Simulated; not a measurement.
# Charge state 0 of O_i (6-fold void) in ZrO2 (P2_1/c), part 2 of 2

How does the lattice of ZrO2 (P2_1/c) respond to O_i (6-fold void) at charge 0, and which states lie at the filling edge? The model is a cell of 96 host atoms with 1 O put in.

Plane-wave PAW DFT, r2SCAN; relaxation and single points of a defect supercell.

So far: Starting point; Relaxation, r2SCAN.

## 2. Relaxation, r2SCAN (continued)

Level of this step: plane-wave PAW DFT, r2SCAN; relaxation of all atoms of a defect supercell; PAW set soft_1.

Relaxation path:

```tsv
step	energy less that of the first step (eV)	largest force component (eV/Å)
1	0.0000	2.7067
2	-2.6750	1.0511
3	-3.4428	1.8361
4	-4.1099	1.8635
5	-4.5622	1.3591
6	-4.7564	1.2775
7	-5.3148	0.4319
8	-5.3615	0.6781
9	-5.4852	0.9316
10	-5.5920	0.3401
11	-5.6295	0.1951
12	-5.6331	0.4245
13	-5.6407	0.2055
14	-5.6469	0.0734
15	-5.6473	0.0789
16	-5.6481	0.0128
17	-5.6481	0.0127
```

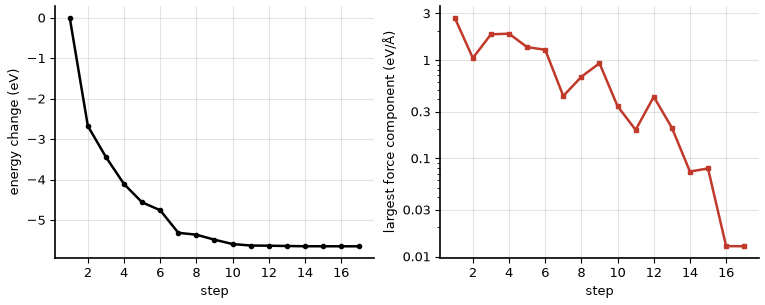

Energy and largest force along the relaxation.

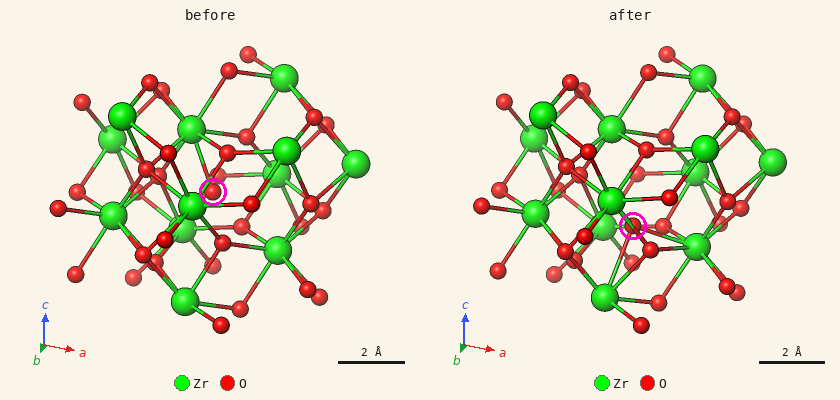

Before and after: the atoms that start within 5 Å of the centre. O97, which moves most, is ringed if it is among them.

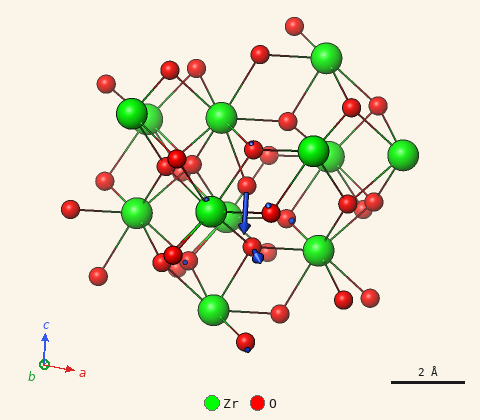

Displacements in the relaxation from the typed sites near the centre, scaled, the mean shift taken out; the longest in the cell stands for 1.30 Å.

The atoms that moved most (Å, from the sites as typed, ahead of the random displacement, the mean shift of all atoms taken out):

```tsv
atom	dx	dy	dz	length
O97	0.216	-0.532	-1.170	1.303
O36	0.300	-0.524	-0.317	0.682
O54	0.090	0.152	-0.016	0.178
O78	-0.063	-0.100	0.115	0.165
O47	0.048	0.090	-0.117	0.155
Zr26	-0.051	-0.051	0.088	0.114
O35	-0.031	-0.062	0.059	0.091
O89	-0.030	0.072	0.041	0.088
```

The largest force component ends at 0.0127 eV/Å, within the tolerance of 0.02 eV/Å. The energy fell by 5.65 eV, counted from the randomly displaced start.

Neighbours of O97 at the end:

```tsv
atom	distance (Å)
O36	1.468
Zr52	2.198
Zr26	2.295
Zr37	2.421
O54	2.508
O46	2.570
O7	2.617
O35	2.659
```

Among the atoms that came to bonding distance: O36–O97 1.47 Å (from 2.03).

## 3. Single point

Defect states can disperse in a cell of this size, so the energy is taken again at a 2×2×2 shifted mesh, on the relaxed structure. This run also reports how far each state near the gap is spread.

The sampling is now a 2×2×2 shifted mesh.

Input file q0.point/input.yaml:

```yaml
crystal:
  checkpoint: "../q0.relax.run"
  host: checkpoint
basis:
  ecutwfc: 500
  xc_grid: 2
hamiltonian:
  xc: r2scan
  pseudopotentials: { kind: paw, paw: { folder: soft_1 } }
kpoints:
  mp_grid: { grid: [2, 2, 2], shift: [0.5, 0.5, 0.5] }
scf:
  occupations: { method: fermi_dirac, width: 0.01 }
  max_iter: 80
output:
  forces: true
  eigenvalues: true
  charged_corrections:
    epsilon: [[5.41, 0.0, 0.17], [0.0, 5.46, 0.0], [0.17, 0.0, 5.06]]
    static_epsilon: [[24.57, 0.0, 1.56], [0.0, 22.75, 0.0], [1.56, 0.0, 17.9]]
    defect_position: [0.435378, 0.017799, 0.233722]
  eigenstates: { localisation: true }
  populations: true
  band_densities: [{ bands: [v1, v1] }, { bands: [c1, c1] }]
  write_density: true
  write_potential: true
  volumetric_format: npy
checkpoint:
  read: "../q0.relax.run"
  write: "../q0.point.run"
  compress: false
  write_wavefunctions: false
  write_every: 100000
```

On the command line:

```bash
dft run input.yaml --threads 6 --pin off --max-ram 37683MiB --backend cuda --events-out ev --progress --plain --runs-dir out
```

Numbers of over 12 decimals in the logs are rounded to 6 here.

What it wrote:

```text
[...]
crystal.checkpoint: the structure is that of <dir>, a `relax` run, at its step 17: its result, under r2scan at a charge of 0 e; 97 atoms read, 0 with a starting moment; crystal.structure_sha256 for this input is
[...]
GPU FFT provider: cuFFT
GPU libraries: cuBLAS 13.8.2, cuFFT 12.4.0, cuSOLVER 12.3.4
Crystal: 97 atoms, lattice volume = 1132.759 Å³
Basis set: ecut = 500 eV, 28759 PW (Γ), exchange–correlation on 160×160×160 points (8 copies of the dense FFT grid, shifted against one another)
Bands: 484, of which v1, the nominal top of the filled ones, is band 387 counted from 1 (386 counted from 0)
Symmetry: 1 space group operations
[...]
k-points: 4 of 8 (time reversal used)
[...]
GPU buffer pool allocated for 512000 grid points (all kernels)
[...]
SCF iter   4: F=-171388.803652 eV  HF=-171388.803652 eV  |F-HF|=3.35e-9  |Δ(HF+E_count)|=   6.81e-9  Δρ=1.95e-6  dr2=2.76e-8  dr2_τ=3.53e-9  ethr=1.29e-11  ⟨swp⟩=10.0  Hψ=12384  notcnv=0
SCF 1 converged in 4 iterations: F = -171388.803652 eV  dr2 = 2.76e-8
[...]
SCF converged after 4 iterations
Free energy (F): -171388.803652 eV
[...]
Internal energy: -171388.803652 eV  (E = F + TS)
E sigma→0 (E₀):  -171388.803652 eV
Fermi energy:    12.284800 eV
[...]
--- Forces (eV/Å), atoms counted from 1 ---
  atom   1  Zr     0.00359560     0.00190118    -0.00318597
  atom   2  Zr    -0.00130720     0.00883570     0.00557525
  [... 6 atoms left out ...]
  atom   9  O      0.00166049    -0.00518194    -0.00838115
  [... 15 atoms left out ...]
  atom  25  Zr     0.00243427     0.00372984     0.00121654
  atom  26  Zr    -0.00199436    -0.01282812     0.00432373
  [... 5 atoms left out ...]
  atom  32  O      0.00252505     0.00078523     0.00489392
  [... 2 atoms left out ...]
  atom  35  O     -0.00894552     0.00004651     0.00432903
  atom  36  O      0.00217765     0.00676481    -0.00065972
  [... 15 atoms left out ...]
  atom  52  Zr     0.00308799     0.00254951     0.00427438
  atom  53  O     -0.00508946     0.00021432    -0.00222962
  atom  54  O      0.00610584    -0.00224648    -0.00274667
  [... 42 atoms left out ...]
  atom  97  O     -0.00278856    -0.00134225    -0.00156683
  max |Σ_I F_I| component: 4.18e-3 eV/Å
--- Band table (eV) ---
[...]
[... further k-points left out ...]
--- Löwdin populations: 97 sites ---
  site symbol       q [e]
     0     Zr     10.4423
     1     Zr     10.4418
  [... 6 atoms left out ...]
     8      O      6.7550
  [... 15 atoms left out ...]
    24     Zr     10.4470
    25     Zr     10.4607
  [... 5 atoms left out ...]
    31      O      6.7492
  [... 2 atoms left out ...]
    34      O      6.6992
    35      O      6.3575
  [... 15 atoms left out ...]
    51     Zr     10.4566
    52      O      6.7088
    53      O      6.6980
  [... 42 atoms left out ...]
    96      O      6.3818
  spilling = 0.004156 (of n_electrons = 774.000000)
--- Band densities, each state counted as filled ---
  window                                       electrons  max residual (eV)  cut levels
  bands: [v1, v1]                               2.000000             1.1e-9           0
  bands: [c1, c1]                               2.000000             3.2e-5           0
```

It took 12 s on 1 × NVIDIA H100 80GB HBM3 with 6 threads of AMD EPYC 7R13 (Zen 3), shared host; peak memory 3.2 GiB.

Under r2SCAN at a 2×2×2 shifted mesh the largest force component on this structure is 0.01 eV/Å.

From eigenstates.tsv, first k-point; energies on the run's zero. The participation number counts the atoms that a state is spread over, of 97; bands count from 0.

```tsv
spin	band	energy (eV)	occupation	participation	largest share on	share
both	381	9.739	2.00	48.8	O54	0.04
both	382	9.774	2.00	47.3	O84	0.04
both	383	9.838	2.00	25.3	O54	0.14
both	384	9.967	2.00	22.5	O47	0.07
both	385	10.010	2.00	23.5	O84	0.06
both	386	10.178	2.00	9.2	O97	0.21
both	387	14.401	0.00	63.1	Zr51	0.03
both	388	14.486	0.00	57.8	Zr13	0.04
both	389	14.568	0.00	48.6	Zr87	0.05
both	390	14.688	0.00	45.6	O97	0.06
both	391	14.704	0.00	52.5	Zr52	0.05
```

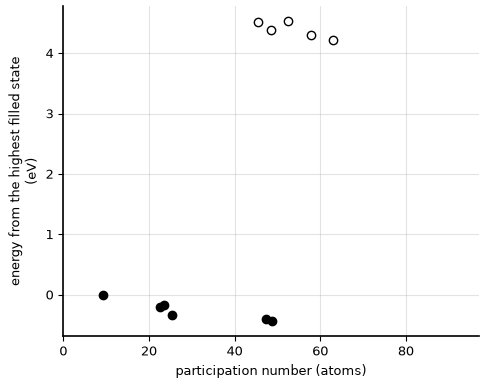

States next to the filling edge at the first k-point: energy against spread. Filled marks are occupied, open marks empty.

Under r2SCAN at the first k-point of a 2×2×2 shifted mesh, the highest filled state is spread over 9 of 97 atoms, and the lowest empty one, 4.22 eV above it, is spread over 63 of 97 atoms.

Löwdin populations of the atoms near the centre, and their excess over far atoms of the same element, which can also hold differences between inequivalent host sites (the log counts sites from 0):

```tsv
atom	distance from the centre (Å)	electrons	excess
O97	1.30	6.382	-0.343
Zr25	2.02	10.447	0.001
O9	2.03	6.755	0.030
O53	2.19	6.709	-0.016
O54	2.21	6.698	-0.027
O35	2.25	6.699	-0.026
O32	2.65	6.749	0.024
O36	2.66	6.358	-0.368
```

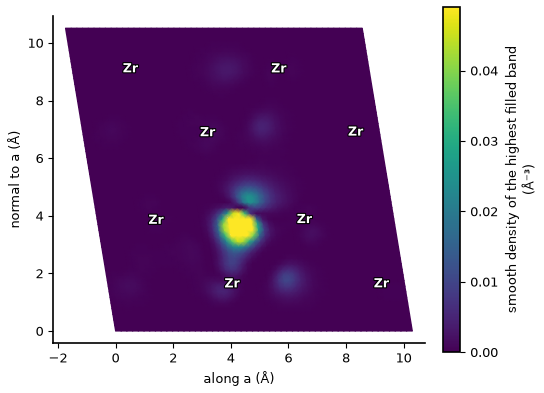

Smooth density of the highest filled band in the ac plane at fractional y = 0.018, through the centre, with atoms of Zr within 0.45 Å of it.

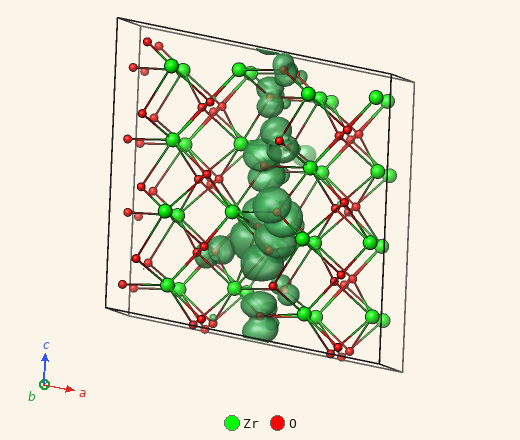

Surface of smooth density of the highest filled band = 0.016 Å⁻³, which holds about 70 % of the integral of its size. Bonds to atoms that aren't drawn are left out.

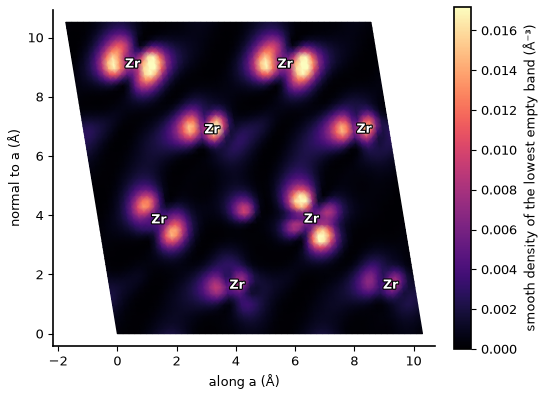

Smooth density of the lowest empty band in the ac plane at fractional y = 0.018, through the centre, with atoms of Zr within 0.45 Å of it.

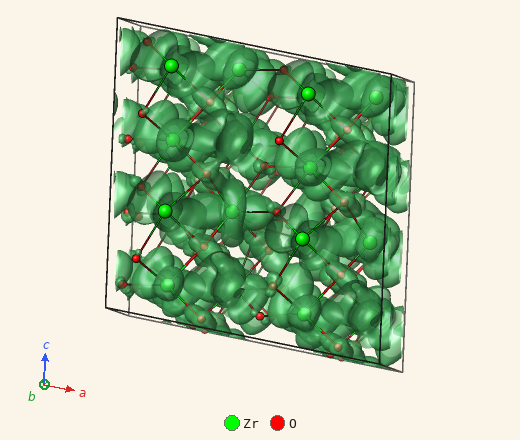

Surface of smooth density of the lowest empty band = 0.0022 Å⁻³, which holds about 70 % of the integral of its size. Bonds to atoms that aren't drawn are left out.

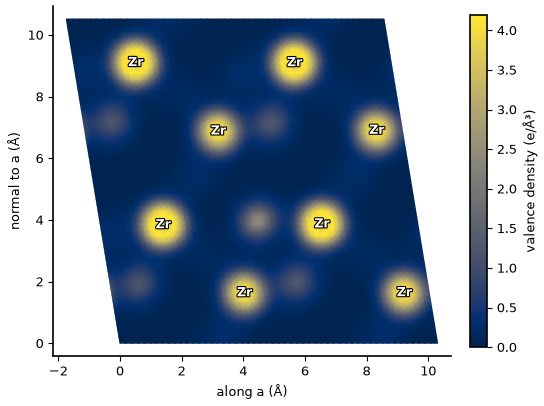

Valence density in the ac plane at fractional y = 0.018, through the centre, with atoms of Zr within 0.45 Å of it. It is the smooth field of the valence electrons, not physical close to the nuclei.

From the caveats of place-levels on the r2SCAN run of this state at a 2×2×2 shifted mesh, each cut to its opening words:

- charge 0: its displacements don't fall off away from the defect: farther atoms stand 0.012 Å off the host's places

## 4. Summary of results

```yaml
charge: 0
total_moment: none, the run has no spin polarisation
energy_gained_in_the_first_finished_relaxation_of_this_state_as_set_up: 5.65 eV, from the start as set up
largest_displacement_from_the_places_given_at_the_start: 1.30 Å
neighbours_of_o97: O 1.47, Zr 2.20, Zr 2.30, Zr 2.42, O 2.51, O 2.57, O 2.62 Å
highest_filled_state_at_the_first_k_point: spread over 9 of 97 atoms
lowest_empty_state_at_the_first_k_point: 4.22 eV above it, spread over 63 of 97 atoms
```

At charge 0 the cell relaxes by 5.65 eV from its start (a figure that depends in part on that start) in its first finished relaxation; after the last one (r2SCAN) atoms stand up to 1.30 Å from the places given at the start; at the first k-point the highest filled state is spread over 9 of 97 atoms and the lowest empty one lies 4.22 eV above it. place-levels (r2SCAN) holds charge 0 at 0 μB (lowest) and 2 μB (1.03 eV over the lowest), and puts (+1/0) at 0.36 eV and (0/−1) at 2.00 eV (no change of the lowest state) above the valence top, with a gap of 4.16 eV. The energy fell by 5.648 eV from the randomly displaced start; against the sites as typed, O97 ends farthest off, by 1.30 Å, once the mean shift is taken out. O97 ends 1.30 Å from where it was put, so the defect's name tells the start alone. Keep in mind: r2SCAN makes the gap too small and tends to spread out bound carriers.

[Logs are printed without paths, hosts, clocks, repeated set-up lines and the standing remarks that a program may print on its own settings, such as how far it seeks lower states.]

[Hosts, paths, dates, database ids (printed as entryN), source tags and the programs' standing remarks are cut or masked in the printed files.]

[A defect's name tells the site on which it was built; relaxed atoms can leave that site.]

[For some hosts the program warned that the k-mesh of the response run may be too coarse for force constants and the static dielectric constant; such warnings are not shown here.]
